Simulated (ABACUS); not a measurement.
Band-structure run of GaSb (part 1 of 2)

GaSb (F-43m, 2 atoms in the cell), computed with Kohn-Sham DFT of a periodic cell, SCAN, SG15 ONCV 1.2 PBE, no spin polarisation (ABACUS 3.10.1).

The structure derives from an entry of the Crystallography Open Database. It belongs to a series of runs on one base structure; here: bands on the converged density.

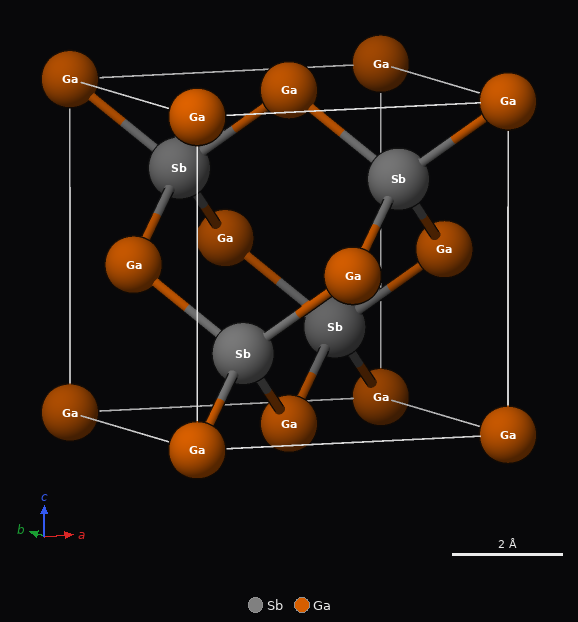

Figure 1. The structure as given in the input (ball-and-stick view of the cell 4 times as large as that of the calculation, set on its symmetry axes, seen slightly off an axis). Near neighbours in the crystal (not all of them lie inside the picture): Sb has 4 Ga at 2.65 Å; Ga has 4 Sb at 2.65 Å.

Input
```
INPUT_PARAMETERS
suffix              GaSb
calculation         nscf
basis_type          lcao
pseudo_dir          ./
orbital_dir         ./
symmetry            -1
dft_functional      scan
ecutwfc             100.0
pseudo_rcut         10
nspin               1
nbands              24
ks_solver           genelpa
smearing_method     fd
smearing_sigma      0.00367493
scf_thr             1e-07
scf_nmax            100
mixing_type         broyden
mixing_beta         0.7
mixing_tau          1
init_chg            file
out_band            1
```

File STRU
```
ATOMIC_SPECIES
Sb 121.7600 Sb_ONCV_PBE-1.2.upf
Ga 69.7230 Ga_ONCV_PBE-1.2.upf

NUMERICAL_ORBITAL
Sb_confined-atom_8au_2s2p2d.orb
Ga_confined-atom_8au_2s2p2d.orb

LATTICE_CONSTANT
1.8897261246

LATTICE_VECTORS
0.0000000000 3.0590000000 3.0590000000
3.0590000000 0.0000000000 3.0590000000
3.0590000000 3.0590000000 0.0000000000

ATOMIC_POSITIONS
Direct

Sb
0.0
1
0.7500000000 0.7500000000 0.7500000000 1 1 1

Ga
0.0
1
0.0000000000 0.0000000000 0.0000000000 1 1 1
```

File KPT
```
K_POINTS
12
Line
0.00000000 0.00000000 0.00000000 10 // G
0.50000000 0.00000000 0.50000000 10 // X
0.50000000 0.25000000 0.75000000 10 // W
0.37500000 0.37500000 0.75000000 10 // K
0.00000000 0.00000000 0.00000000 10 // G
0.50000000 0.50000000 0.50000000 10 // L
0.62500000 0.25000000 0.62500000 10 // U
0.50000000 0.25000000 0.75000000 10 // W
0.50000000 0.50000000 0.50000000 10 // L
0.37500000 0.37500000 0.75000000 1 // K
0.62500000 0.25000000 0.62500000 10 // U
0.50000000 0.00000000 0.50000000 1 // X
```

Launch command:
```bash
OMP_NUM_THREADS=1 mpirun -np 4 abacus > log
```

The program's output
```
ABACUS v3.10.1

               Atomic-orbital Based Ab-initio Computation at UStc

 ------------------------------------------------------------------------------------

 READING GENERAL INFORMATION
                           global_out_dir = OUT.GaSb/
                           global_in_card = INPUT
                               pseudo_dir = ./
                              orbital_dir = ./
                                    DSIZE = 4
                                    GSIZE = 1

 READING UNITCELL INFORMATION
                                    ntype = 2
                  lattice constant (Bohr) = 1.88973
              lattice constant (Angstrom) = 1

 READING ATOM TYPE 1
                               atom label = Sb
                      L=0, number of zeta = 2
                      L=1, number of zeta = 2
                      L=2, number of zeta = 2
             number of atom for this type = 1

 READING ATOM TYPE 2
                               atom label = Ga
                      L=0, number of zeta = 2
                      L=1, number of zeta = 2
                      L=2, number of zeta = 2
             number of atom for this type = 1

                        TOTAL ATOM NUMBER = 2
DIRECT COORDINATES
    atom                   x                   y                   z     mag                  vx                  vy                  vz
taud_Sb1            0.7500000000        0.7500000000        0.7500000000  0.0000        0.0000000000        0.0000000000        0.0000000000
taud_Ga1            0.0000000000        0.0000000000        0.0000000000  0.0000        0.0000000000        0.0000000000        0.0000000000

                          Volume (Bohr^3) = 386.336
                             Volume (A^3) = 57.249

 Lattice vectors: (Cartesian coordinate: in unit of a_0)
                   +0              +3.059              +3.059
               +3.059                  +0              +3.059
               +3.059              +3.059                  +0
 Reciprocal vectors: (Cartesian coordinate: in unit of 2 pi/a_0)
            -0.163452           +0.163452           +0.163452
            +0.163452           -0.163452           +0.163452
            +0.163452           +0.163452           -0.163452
 The esolver type has been set to : ksdft_lcao

                PAO radial cut off (Bohr) = 10

 Read in pseudopotential file is Sb_ONCV_PBE-1.2.upf
                     pseudopotential type = NC
          exchange-correlation functional = PBE
                 nonlocal core correction = 0
                        valence electrons = 15
                                     lmax = 2
                           number of zeta = 0
                     number of projectors = 6
                           L of projector = 0
                           L of projector = 0
                           L of projector = 1
                           L of projector = 1
                           L of projector = 2
                           L of projector = 2
 XC functional updated to : scan
          exchange-correlation functional = SCAN
                PAO radial cut off (Bohr) = 10

 Read in pseudopotential file is Ga_ONCV_PBE-1.2.upf
                     pseudopotential type = NC
          exchange-correlation functional = PBE
                 nonlocal core correction = 0
                        valence electrons = 13
                                     lmax = 2
                           number of zeta = 0
                     number of projectors = 6
                           L of projector = 0
                           L of projector = 0
                           L of projector = 1
                           L of projector = 1
                           L of projector = 2
                           L of projector = 2
 XC functional updated to : scan
          exchange-correlation functional = SCAN
     initial pseudo atomic orbital number = 0

 SETUP THE ELECTRONS NUMBER
            electron number of element Sb = 15
      total electron number of element Sb = 15
            electron number of element Ga = 13
      total electron number of element Ga = 13
            AUTOSET number of electrons:  = 28
                           occupied bands = 14
                                   NLOCAL = 36
                                   NBANDS = 24
                                   NBANDS = 24
                                   NLOCAL = 36

%%%%%%%%%%%%%%%%%%%%%%%%%%%%%%%%%%%%%%%%%%%%%%%%%%%%%%%%%%%%%%%%%%%%%%%%%%%%%%%%%%%%%%%%%%%%%%%%%%%%%%%%%%
 Warning: the number of valence electrons in pseudopotential > 5 for Sb: [Kr] 4d10 5s2 5p3
 Warning: the number of valence electrons in pseudopotential > 3 for Ga: [Ar] 3d10 4s2 4p1
 Pseudopotentials with additional electrons can yield (more) accurate outcomes, but may be less efficient.
 If you're confident that your chosen pseudopotential is appropriate, you can safely ignore this warning.
%%%%%%%%%%%%%%%%%%%%%%%%%%%%%%%%%%%%%%%%%%%%%%%%%%%%%%%%%%%%%%%%%%%%%%%%%%%%%%%%%%%%%%%%%%%%%%%%%%%%%%%%%%

 SETUP THE PLANE WAVE BASIS
 energy cutoff for charge/potential (unit:Ry) = 400
            fft grid for charge/potential = [ 54, 54, 54 ]
                        fft grid division = [ 2, 2, 2 ]
        big fft grid for charge/potential = [ 27, 27, 27 ]
                                     nbxx = 5103
                                     nrxx = 40824

 SETUP PLANE WAVES FOR CHARGE/POTENTIAL
                    number of plane waves = 51913
                         number of sticks = 1831

 PARALLEL PW FOR CHARGE/POTENTIAL
     PROC   COLUMNS(POT)             PW
        1            455          12979
        2            459          12978
        3            459          12978
        4            458          12978
 --------------- sum -------------------
        4           1831          51913
                            number of |g| = 450
                                  max |g| = 36.1208
                                  min |g| = 0.0801498

----------- Double Check Mixing Parameters Begin ------------
mixing_type: broyden
mixing_beta: 0.7
mixing_gg0: 1
mixing_gg0_min: 0.1
mixing_ndim: 8
----------- Double Check Mixing Parameters End ------------

 SETUP K-POINTS
                                    nspin = 1
                                   nkstot = 102
K-POINTS DIRECT COORDINATES
 KPOINTS    DIRECT_X    DIRECT_Y    DIRECT_Z  WEIGHT
       1  0.00000000  0.00000000  0.00000000  1.0000
       2  0.05000000  0.00000000  0.05000000  1.0000
       3  0.10000000  0.00000000  0.10000000  1.0000
       4  0.15000000  0.00000000  0.15000000  1.0000
       5  0.20000000  0.00000000  0.20000000  1.0000
       6  0.25000000  0.00000000  0.25000000  1.0000
       7  0.30000000  0.00000000  0.30000000  1.0000
       8  0.35000000  0.00000000  0.35000000  1.0000
       9  0.40000000  0.00000000  0.40000000  1.0000
      10  0.45000000  0.00000000  0.45000000  1.0000
      11  0.50000000  0.00000000  0.50000000  1.0000
      12  0.50000000  0.02500000  0.52500000  1.0000
      13  0.50000000  0.05000000  0.55000000  1.0000
      14  0.50000000  0.07500000  0.57500000  1.0000
      15  0.50000000  0.10000000  0.60000000  1.0000
      16  0.50000000  0.12500000  0.62500000  1.0000
      17  0.50000000  0.15000000  0.65000000  1.0000
      18  0.50000000  0.17500000  0.67500000  1.0000
      19  0.50000000  0.20000000  0.70000000  1.0000
      20  0.50000000  0.22500000  0.72500000  1.0000
      21  0.50000000  0.25000000  0.75000000  1.0000
      22  0.48750000  0.26250000  0.75000000  1.0000
      23  0.47500000  0.27500000  0.75000000  1.0000
      24  0.46250000  0.28750000  0.75000000  1.0000
      25  0.45000000  0.30000000  0.75000000  1.0000
      26  0.43750000  0.31250000  0.75000000  1.0000
      27  0.42500000  0.32500000  0.75000000  1.0000
      28  0.41250000  0.33750000  0.75000000  1.0000
      29  0.40000000  0.35000000  0.75000000  1.0000
      30  0.38750000  0.36250000  0.75000000  1.0000
[... 72 further k points ...]

           k-point number in this process = 102
       minimum distributed K point number = 102

[... K-POINTS CARTESIAN COORDINATES: 102 rows ...]

[... K-POINTS DIRECT COORDINATES: 102 rows ...]

 SETUP PLANE WAVES FOR WAVE FUNCTIONS
     energy cutoff for wavefunc (unit:Ry) = 100
              fft grid for wave functions = [ 54, 54, 54 ]
                    number of plane waves = 7799
                         number of sticks = 511

 PARALLEL PW FOR WAVE FUNCTIONS
     PROC   COLUMNS(POT)             PW
        1            128           1950
        2            128           1951
        3            128           1951
        4            127           1947
 --------------- sum -------------------
        4            511           7799

 SET NONLOCAL PSEUDOPOTENTIAL PROJECTORS
 SET NONLOCAL PSEUDOPOTENTIAL PROJECTORS
 max number of nonlocal projetors among all species is 6

 -------------------------------------------
 NONSELF-CONSISTENT
 -------------------------------------------

 SETUP SEARCHING RADIUS FOR PROGRAM TO SEARCH ADJACENT ATOMS
                  longest orb rcut (Bohr) = 8
   longest nonlocal projector rcut (Bohr) = 3.62
                     search radius (Bohr) = 23.2
              searching radius is (Bohr)) = 23.2
         searching radius unit is (Bohr)) = 1.89
                         PeriodicBoundary = 1
                        Radius(unit:lat0) = 12.3
                                   glayer = [ 5, 5, 5 ]
                             glayer_minus = [ 4, 4, 4 ]
```
